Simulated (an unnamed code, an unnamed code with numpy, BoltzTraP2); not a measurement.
## What limits the mobility in CdF2

Aim: how strongly do carriers in CdF2 couple to the lattice, and what mobility can be expected? The cell was relaxed beforehand at this level; its volume lies 5.0 % under that of the starting entry.

Program: the unnamed code. Level of theory: DFT LDA, scalar-relativistic, plane waves, PAW. Results are calculated unless marked as measured.

## (1) The structure

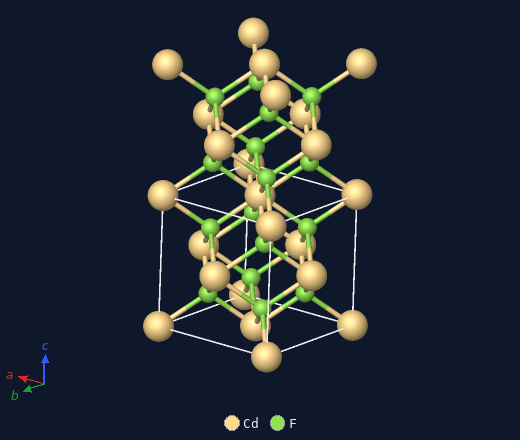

Start, viewed from a free direction; cadmium orange, fluorine green. 1×1×2 cells are drawn. This picture shows the conventional cell, with its axes. Some periodic images of atoms are drawn too.

## (2) Tighter thresholds

The runs that follow take small differences, which need a base closer to rest than an ordinary relaxation gives.

File input.yaml:

```yaml
crystal:
  lattice:
    - [0.0, 2.6488276257, 2.6488276257]
    - [2.6488276257, 0.0, 2.6488276257]
    - [2.6488276257, 2.6488276257, 0.0]
  atoms:
    - { symbol: Cd, position: [0.0, 0.0, 0.0] }
    - { symbol: F, position: [0.25, 0.25, 0.25] }
    - { symbol: F, position: [0.75, 0.75, 0.75] }
kpoints:
  mp_grid: { grid: [8, 8, 8] }
hamiltonian:
  xc: lda
scf:
  occupations: { method: fixed }
output:
  forces: true
  stress: true
  eigenvalues: true
relax:
  adjacent_minimum: "off"
  f_tol: 0.001
  max_steps: 60
  cell: { stress_tol: 0.01 }
```

Started as:

```
> dft run input.yaml --threads 2 --pin off --max-ram 5120MiB --backend cpu --events-out ev --progress --plain --runs-dir out
```

Numbers of over 12 decimals in the logs are rounded to 6 here.

Log:

```text
Engine: dft, aarch64-unknown-linux-gnu
Pseudopotentials: kind: paw
Pseudopotential: Cd, paw, valence charge 20, recommended cutoff 420 eV (normal), Cd.paw
Pseudopotential: F, paw, valence charge 7, recommended cutoff 420 eV (normal), F.paw
Functional definition: SPW92
  exchange = slater_x
  correlation = pw_c
Crystal: 3 atoms, lattice volume = 37.170 Å³
Basis set: ecut = 420 eV, 725 PW (Γ)
[...]
F+E_penalty+E_count = -9706.35155927 eV   max|allowed force component| = 2.467e-17 eV/Å   (the final SCF, on the basis selected at the relaxed cell)
  cell:  # Å, volume = 37.1649 Å³
    - [0, 2.648710, 2.648710]
    - [2.648710, 0, 2.648710]
    - [2.648710, 2.648710, 0]
  atoms:
    - { symbol: Cd, position: [0, 0, 0] }
    - { symbol: F, position: [0.25, 0.25, 0.25] }
    - { symbol: F, position: [0.750000, 0.750000, 0.750000] }
[key lines of the parts left out:]
SCF converged after 4 iterations
Free energy (F): -9706.351559 eV
Fermi energy:    6.809698 eV
P = ⅓ Tr σ = -0.0018 GPa (-0.018 kbar)
```

Elapsed: 1.8 s, on 2 threads of Arm Neoverse V2, shared host; peak memory 0.29 GiB.

Little changed from the start: no atom moved by 0.005 Å and no cell edge by 0.1 %.

This step gave:

```
free energy                         : -9706.3516 eV
pressure                            : -0.001828 GPa
energy per atom                     : -3235.4505 eV
volume per atom                     : 12.39 Å³
VBM k                               : 0.25, -0.5, -0.25
CBM k                               : 0, 0, 0
gap on the ground-state mesh        : 2.992 eV
direct gap on the ground-state mesh : 3.398 eV
```

## (3) Effective masses

The curvature is taken from levels at small steps around each extremum, in 13 directions and at two step lengths.

File input.yaml:

```yaml
crystal:
  lattice:
    - [0.0, 2.6487099273, 2.6487099273]
    - [2.6487099273, 0.0, 2.6487099273]
    - [2.6487099273, 2.6487099273, 0.0]
  atoms:
    - { symbol: Cd, position: [0.0, 0.0, 0.0] }
    - { symbol: F, position: [0.25, 0.25, 0.25] }
    - { symbol: F, position: [0.75, 0.75, 0.75] }
kpoints:
  mp_grid: { grid: [8, 8, 8] }
hamiltonian:
  xc: lda
scf:
  occupations: { method: gaussian, width: 0.01 }
  n_extra_bands: 9
output:
  eigenvalues: true
  eigenstates:
    kpoints:
      - [0.0, 0.0, 0.0]
      - [0.0, 0.003372442, 0.003372442]
      - [0.003372442, 0.0, 0.003372442]
      - [0.003372442, 0.003372442, 0.0]
      - [0.002384677, 0.002384677, 0.004769354]
      - [-0.002384677, 0.002384677, 0.0]
      - [0.002384677, 0.004769354, 0.002384677]
      - [-0.002384677, 0.0, 0.002384677]
      [... 151 more points cut here ...]
checkpoint:
  read: start.run
  write: ck
  compress: false
  write_wavefunctions: false
  write_every: 100000
```

Log:

```text
[...]
Crystal: 3 atoms, lattice volume = 37.165 Å³
Basis set: ecut = 420 eV, 725 PW (Γ)
Bands: 26, of which v1, the nominal top of the filled ones, is band 17 counted from 1 (16 counted from 0)
Symmetry: 48 space group operations
[...]
k-points: 29 of 512
[...]
--- Band table (eV; the first three rows and the last of 29) ---
  k-point 0: bands = [... 13 lower, 5.6546, 6.4038, 6.4038, 6.4038, 9.8021, 19.3470, 19.3470, 19.3470, ... 5 higher]
  k-point 1: bands = [... 13 lower, 5.5612, 6.2497, 6.3949, 6.3949, 10.4165, 18.6201, 19.6036, 19.6036, ... 5 higher]
  k-point 2: bands = [... 13 lower, 5.2695, 5.6410, 6.4087, 6.4087, 11.7833, 17.4427, 20.2719, 20.2719, ... 5 higher]
  k-point 28: bands = [... 13 lower, 5.1451, 5.1451, 6.0643, 6.8097, 15.0468, 18.0058, 18.5627, 18.5627, ... 5 higher]
[key lines of the parts left out:]
SCF converged after 2 iterations
Free energy (F): -9706.351559 eV
Fermi energy:    8.305951 eV
```

The job ended after 2.5 s (2 threads; peak memory 0.31 GiB; 4.8 s of CPU time).

Numbers from this step:

| Property | Result |
| --- | --- |
| gap | 2.992 eV |
| least direct gap at the extrema | 3.398 eV |

Principal masses from central differences at 0.008 and 0.03 1/Å; none where several bands meet, where no mass tensor could be fitted or where the gap at the point is too small for a parabola. Band extrema:

| band | point | k1 | k2 | k3 | valleys in the zone | degeneracy | E - E_VBM (eV) | direct gap there (eV) | m1 (m_e) | m2 (m_e) | m3 (m_e) | DOS mass of one valley (m_e) | conductivity mass (m_e) | non-parabolicity (1/eV) |
| --- | --- | --- | --- | --- | --- | --- | --- | --- | --- | --- | --- | --- | --- | --- |
| conduction | Γ | 0 | 0 | 0 | 1 | 1 | 2.992 | 3.398 | 0.369 | 0.369 | 0.369 | 0.369 | 0.369 | - |
| valence | W | 0.25 | -0.5 | -0.25 | 6 | 1 | 0 | 8.237 | 2.17 | 2.17 | 6.47 | 3.12 | 2.79 | - |
| valence | Γ | 0 | 0 | 0 | 1 | 3 | -0.4059 | 3.398 | - | - | - | - | - | - |

The refined gap is 2.992 eV, within a few meV of the value on the ground-state mesh.

## (4) Deformation potentials

Levels of different cells share no zero. Differences between bands need none; single edges are taken against the potential at the nuclei and a deep semicore band.

This step: DFT LDA, scalar-relativistic, plane waves, PAW (unnamed code with numpy post-processing).

This step gave:

| Item | Value |
| --- | --- |
| bulk modulus | 127 GPa |
| conduction volume potential | -2.144 eV, from the deepest semicore band |
| valence volume potential | 1.474 eV, from the deepest semicore band |
| C11 | 205.2 GPa |
| C12 | 87.7 GPa |
| C44 | 25.2 GPa |
| volume deformation potential of the gap | -3.618 eV, dE_gap/dlnV |
| pressure coefficient of the gap | 28.5 meV/GPa |

Central differences at +-0.005; hydro per unit volume strain; trig: xy = yz = xz; mean over a degenerate set; potential at the nuclei: smooth potential under a Gaussian of 0.2 Å, mean over atoms; neither reference gives absolute potentials. Deformation, by row:

| strain | band | point | kx (Å⁻¹) | ky (Å⁻¹) | kz (Å⁻¹) | dE/d(strain), from the electrostatic potential at the nuclei (eV) | the same from the deepest semicore band (eV) | lowest branch less the mean (eV) | highest branch less the mean (eV) |
| --- | --- | --- | --- | --- | --- | --- | --- | --- | --- |
| hydro | conduction | Γ | 0 | 0 | 0 | -4.823 | -2.144 | - | - |
| hydro | valence | W | 0 | 0.593 | -1.186 | -1.205 | 1.474 | - | - |
| zz | conduction | Γ | 0 | 0 | 0 | -4.825 | -2.14 | - | - |
| zz | valence | W | 0 | 0.593 | -1.186 | -1.514 | 1.171 | - | - |
| zz | valence | W | 0 | 1.186 | 0.593 | -0.59 | 2.095 | - | - |
| trig | conduction | Γ | 0 | 0 | 0 | 0.012 | 0.002 | - | - |
| trig | valence | W | 0 | 0.593 | -1.186 | -0.019 | -0.029 | - | - |

One per cent more volume, by uniform scaling, moves the gap of 2.99 eV by -36 meV.

## (5) Zone-centre phonons and dielectric response

The response to fields and displacements at Γ gives ε∞, the Born charges and the optical modes.

This step: DFT LDA, scalar-relativistic, plane waves, PAW (unnamed code).

input.yaml, the sections that differ from step 3:

```yaml
scf:
  occupations: { method: fixed }
output:
  eigenvalues: true
phonons:
  method: dfpt
  dielectric: true
  rigid_motions: translations
# crystal, kpoints, hamiltonian: as in step 3
# checkpoint: removed
```

Log:

```text
[...]
Crystal: 3 atoms, lattice volume = 37.165 Å³
Basis set: ecut = 420 eV, 725 PW (Γ), exchange–correlation on 54×54×54 points (8 copies of the dense FFT grid, shifted against one another)
Bands: 21, of which v1, the nominal top of the filled ones, is band 17 counted from 1 (16 counted from 0)
[... 1 set-up line as in the run before ...]
k-points: 95 of 512 (irreducible under 4 space group operations, time reversal used)
[...]
optical modes at Γ + LO–TO along q̂ = [1.0000, 0.0000, 0.0000]:
      ω (cm⁻¹)  modes    IR ((D/Å)²/amu)
[...]
optical modes at Γ + LO–TO along q̂ = [0.0000, 1.0000, 0.0000]:
      ω (cm⁻¹)  modes    IR ((D/Å)²/amu)
[...]
390.12      1             4.9107
  optical modes at Γ + LO–TO along q̂ = [0.0000, 0.0000, 1.0000]:
      ω (cm⁻¹)  modes    IR ((D/Å)²/amu)
        236.95      2             9.8214
        318.77      3             0.0000
        390.12      1             4.9107
[key lines of the parts left out:]
SCF converged after 7 iterations
Free energy (F): -9706.351559 eV
Fermi energy:    6.809698 eV
```

Run time: 17 s. Hardware: 2 threads; peak memory 0.54 GiB; 34 s of CPU time.

Numbers from this step:

```
point group : m-3m
```

ε∞:

```
2.93 0.00 0.00
0.00 2.93 0.00
0.00 0.00 2.93
```

ε₀ (ions relaxed, fixed cell):

```
7.95 0.00 0.00
0.00 7.95 0.00
0.00 0.00 7.95
```

Born charge (rows field, columns displacement) (e), principal values of the symmetric part by kind of site:

| atom | atoms with these values | low | middle | high | mean |
| --- | --- | --- | --- | --- | --- |
| Cd1 | 1 | 2.46 | 2.46 | 2.46 | 2.46 |
| F2 | 2 | -1.23 | -1.23 | -1.23 | -1.23 |

In full for Cd1:

```
2.46 0.00 0.00
0.00 2.46 0.00
0.00 0.00 2.46
```

Transverse modes. Lines of the infrared spectrum (strongest = 100):

| position (cm⁻¹) | label | IR intensity ((D/A)^2/amu), degenerate modes summed, relative |
| --- | --- | --- |
| 237 | T1u | 100 |
| 319 | T2g | 0.0 |

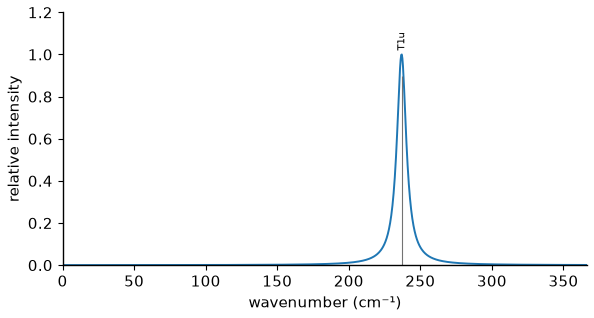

The infrared spectrum, broadened with Lorentzians of width 8 cm⁻¹; bars mark the lines.

No LO-TO term; unit eigenvectors of the mass-weighted matrix. The modes at Γ (shares of kinetic energy by element, %):

| mode | frequency (cm⁻¹) | symmetry | Cd % | F % |
| --- | --- | --- | --- | --- |
| 1 | 0.0 | T1u | 75 | 25 |
| 2 | 0.0 | T1u | 75 | 25 |
| 3 | 0.0 | T1u | 75 | 25 |
| 4 | 236.9 | T1u | 25 | 75 |
| 5 | 236.9 | T1u | 25 | 75 |
| 6 | 236.9 | T1u | 25 | 75 |
| 7 | 318.8 | T2g | 0 | 100 |
| 8 | 318.8 | T2g | 0 | 100 |
| 9 | 318.8 | T2g | 0 | 100 |

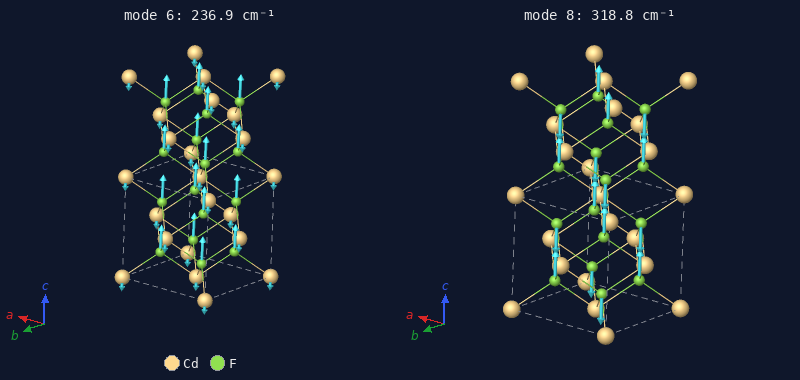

Displacement patterns of modes 6 and 8 at Γ; arrows are exaggerated. 1×1×2 conventional cells are drawn. Some periodic images of atoms are drawn too.

The ions raise the dielectric constant from 2.93 to 7.95, as means over the axes. At Γ itself the modes leave out the LO-TO term; with it the longitudinal polar modes lie above their transverse partners.

## (6) Models fed with these numbers

The masses and dielectric data now enter closed formulas: Feynman's polaron for polar coupling, and, with the potentials and the stiffness, relaxation times for acoustic, polar and impurity scattering.

This step: DFT LDA, scalar-relativistic, plane waves, PAW (unnamed code with numpy post-processing).

Numbers from this step:

| Property | Result |
| --- | --- |
| electron hydrogenic level | 79.4 meV, effective-mass donor or acceptor, conductivity mass and static constant |
| electron bohr radius | 11.4 Å |

Parabolic valleys; elastic rates added, polar scattering with in-scattering (Rode's ladder). Electrons at 300 K, model:

| n = N_ionised (cm^-3) | mobility (cm²/Vs) | \|S\| (uV/K) | conductivity (S/cm) | power factor (uW/cm K²) |
| --- | --- | --- | --- | --- |
| 1.00e15 | 76 | 909 | 0.0122 | 0.0101 |
| 1.00e16 | 75 | 712 | 0.12 | 0.0609 |
| 1.00e17 | 70.1 | 517 | 1.12 | 0.3 |
| 1.00e18 | 56.7 | 329 | 9.08 | 0.981 |
| 1.00e19 | 42 | 159 | 67.3 | 1.71 |
| 1.00e20 | 43.5 | 52 | 696 | 1.87 |

Isotropic Froehlich model, one effective LO mode; binding, v, w, mass and radius near 0 K, while the mobility takes v and w at 300 K. Polarons, by row:

| carrier | Froehlich alpha | alpha hw (meV) | Feynman binding energy (meV) | v | w | model mass v²/w² (band masses) | radius (Å) | Hellwarth mobility at 300 K (cm²/Vs) |
| --- | --- | --- | --- | --- | --- | --- | --- | --- |
| electron | 2.19 | 106 | 110 | 3.23 | 2.64 | 1.5 | 24.4 | 30.5 |
| hole | 6.37 | 308 | 352 | 5.08 | 1.71 | 8.78 | 4.1 | 0.413 |

300 K, model. Table of mobility, electron, mobility by carriers:

| carriers (cm^-3) | mobility, electron, mobility (cm²/Vs) |
| --- | --- |
| 1.0e15 | 76 |
| 1.0e16 | 75 |
| 1.0e17 | 70.1 |
| 1.0e18 | 56.7 |
| 1.0e19 | 42 |
| 1.0e20 | 43.5 |

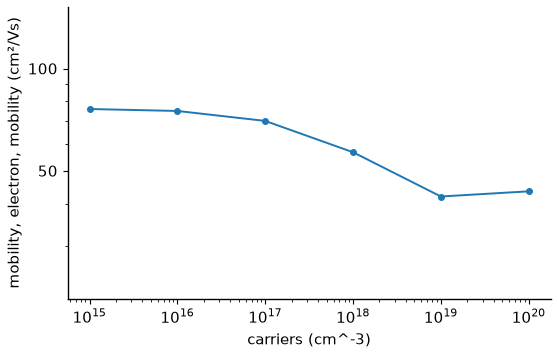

Mobility, electron, mobility against carriers.

Models at n = N_ionised = 1e16 cm^-3; no intervalley or optical deformation scattering. Table of electron mobility by temperature; values in cm²/Vs:

| temperature (K) | Hellwarth polaron | acoustic | polar optical | impurity | total |
| --- | --- | --- | --- | --- | --- |
| 100 | 592 | 1.5e5 | 4750 | 6800 | 2310 |
| 150 | 127 | 81300 | 673 | 10700 | 581 |
| 200 | 61 | 52800 | 235 | 15100 | 222 |
| 300 | 30.5 | 28800 | 76.4 | 24500 | 75 |
| 400 | 21.9 | 18700 | 43.4 | 35000 | 43 |
| 500 | 18 | 13400 | 31.3 | 46200 | 31.1 |
| 700 | 14.3 | 8070 | 22.1 | 70800 | 22 |

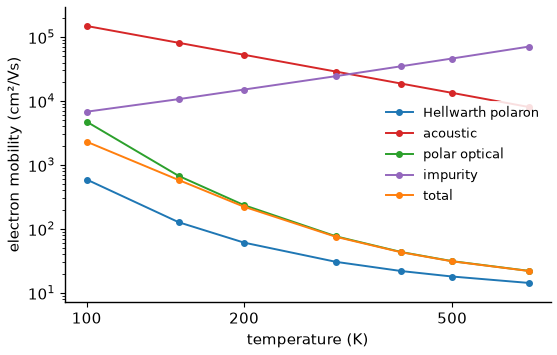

Electron mobility, plotted against temperature.

Models at n = N_ionised = 1e16 cm^-3; no intervalley or optical deformation scattering. Hole mobility, Hellwarth polaron against temperature:

| temperature (K) | hole mobility, Hellwarth polaron (cm²/Vs) |
| --- | --- |
| 100 | 10.5 |
| 150 | 2.1 |
| 200 | 0.914 |
| 300 | 0.413 |
| 400 | 0.304 |
| 500 | 0.269 |
| 700 | 0.249 |

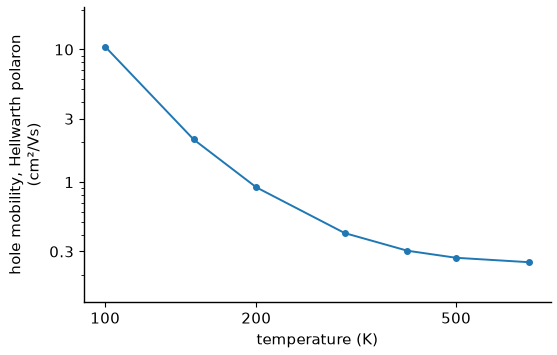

Hole mobility, Hellwarth polaron, plotted against temperature.

Formulas: α = (e²/4πε₀ħ)(1/ε∞ − 1/ε₀)√(m/2ħω) with the density-of-states mass of one valley; Feynman's variational v and w at temperature (Ōsaka), with Hellwarth's mobility on the conductivity mass; acoustic rate ∝ D² kT g(E)/C; Brooks–Herring impurities; elastic rates added at each energy, and the polar term solved with its in-scattering on Rode's ladder of energies E ± ħω; hydrogenic level 13.6 eV · m/ε₀² on the conductivity mass. The relaxation-time rows were computed again from the same inputs, since a first pass had left out the in-scattering and read low.

The models took:

| Quantity | Value |
| --- | --- |
| masses from | DFT LDA, scalar-relativistic, plane waves, PAW  |
| coupling from | DFT LDA, scalar-relativistic, plane waves, PAW  |
| ε∞ | 2.934  |
| ε static | 7.954  |
| LO energy | 48.37 meV, effective (Hellwarth-Biaggio B) |
| longitudinal modulus | 178.4 GPa |
| potential reference | deepest semicore band  |
| electron DOS mass | 0.369 m_e, one valley and band |
| electron conductivity mass | 0.369 m_e |
| electron valleys or bands | 1  |
| electron deformation potential | 2.14 eV (0.5 at least) |
| hole DOS mass | 3.12 m_e, one valley and band |
| hole conductivity mass | 2.79 m_e |
| hole valleys or bands | 6  |

## (7) Results

```yaml
electron_polaron: α = 2.19, binding 110 meV, Hellwarth mobility (polar modes) 30.5 cm²/Vs at 300 K
hole_polaron: α = 6.37, binding 352 meV, Hellwarth mobility (polar modes) 0.413 cm²/Vs at 300 K
electron_mobility_model_300_k_1e17_cm_minus3: 70.1 cm²/Vs
electron_hydrogenic_level: 79.4 meV, effective-mass donor or acceptor, conductivity mass and static constant
electron_bohr_radius: 11.4 Å
```

The relaxation-time mobilities include in-scattering, computed again from the inputs after a first pass without it. The electron couples with intermediate strength, and forms a large polaron of raised mass. The hole couples strongly (α over 6): the continuum model fails near the lattice spacing, and a small polaron is likely. No relaxation-time mobility is given for the hole: its polar coupling is too strong for a scattering picture. The continuum model cannot tell whether a carrier traps itself on a few atoms, as holes do in many halides and oxides. Two models stand side by side: the polaron model dresses the carrier and counts polar modes alone, while the relaxation-time model keeps the bare mass and adds acoustic and impurity scattering, so their mobilities need not agree. Hellwarth's formula also reads low where kT is well under the phonon energy, by about 3kT/2ħω. For electrons at 300 K and 1e16 cm⁻³ the polar optical scattering limits the model's mobility. These are closed-form models on parabolic, isotropic bands, good for trends. They leave out intervalley, optical deformation and piezoelectric scattering, so where polar coupling is weak the mobilities can be several times too high, for holes up to ten times. Semilocal functionals usually give gaps that are too small, and light masses that are too light along with them. Spin–orbit coupling is left out, which can shift and split bands of the heavier elements. Heavy hole masses rest on level differences of a few meV, which the changing plane-wave count disturbs at this cutoff; they can be off by a quarter.

[Launcher and loader lines and one remark on files are left out of these logs.]

[Logs are printed without paths, hosts, clocks, repeated set-up lines and the standing remarks that a program may print on its own settings, such as how far it seeks lower states.]

[Hosts, paths, dates, database ids (printed as entryN), source tags and the programs' standing remarks are cut or masked in the printed files.]
